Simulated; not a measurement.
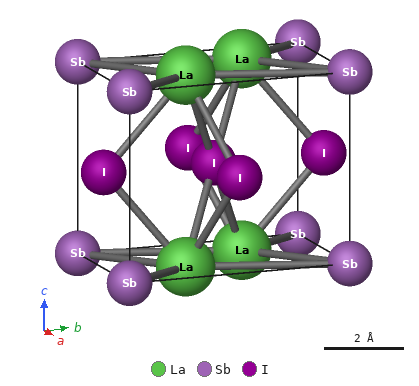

A ball-and-stick rendering, viewed slightly off an axis. The edges of the conventional unit cell are marked. Cell: a = 7.36 Å, b = 7.36 Å, c = 4.91 Å, α = 90.00°, β = 90.00°, γ = 120.00°.

The structure comes from a structure type filled with these elements by a generator (whether the compound takes this form wasn't checked). Earlier steps of the study may have refined or changed the cell and positions. It went into a calculation with the program.

### Summary of the structure:

The compound is La$_{2}$SbI$_{3}$. The atoms follow space group P6/mmm (No. 191); the Bravais lattice is primitive hexagonal. Prototype: CeCo₃B₂ type. Cell content 2 La, 1 Sb, 3 I; Z = 1. About every Sb there are six La at about 4.3 Å. Each I atom has four La in a distorted square planar arrangement at about 3.2 Å around it. The bonds build a three-dimensional framework.

All computed values are from DFT PBE, scalar-relativistic, plane waves, PAW. Settings: a cutoff energy of 420 eV, k-points on a 6×6×8 grid, Gaussian smearing of 0.1 eV, no spin polarisation.

### Is the electronic structure metallic or gapped?

A metal: bands cross the Fermi level.

### Give the Bader charge of each element.

La +1.48 e; Sb -0.79 e; I -0.72 e.

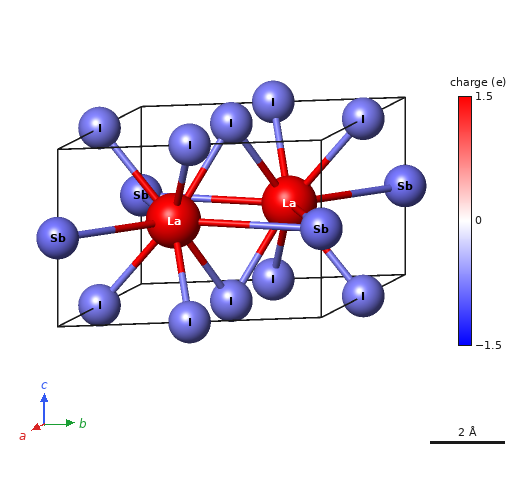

The atoms coloured by those charges. The run's cell of 6 atoms is drawn, so axes and origin can differ from the first picture.

### Can this geometry be taken as optimised?

Yes. All forces vanish to within 0.01 eV/Å. The pressure is 0.0 GPa, close to zero.

Cost: the PBE single point behind this (6 atoms in its input) took 2.5 min (wall time) on one thread of Arm Neoverse V2, with a peak memory of 1.1 GiB. The command was `dft run input.yaml --threads 1 --pin off --max-ram 2048MiB --backend cpu --events-out ev --progress --plain --runs-dir out`. The host was shared, so the time is rough. The program was a development build.
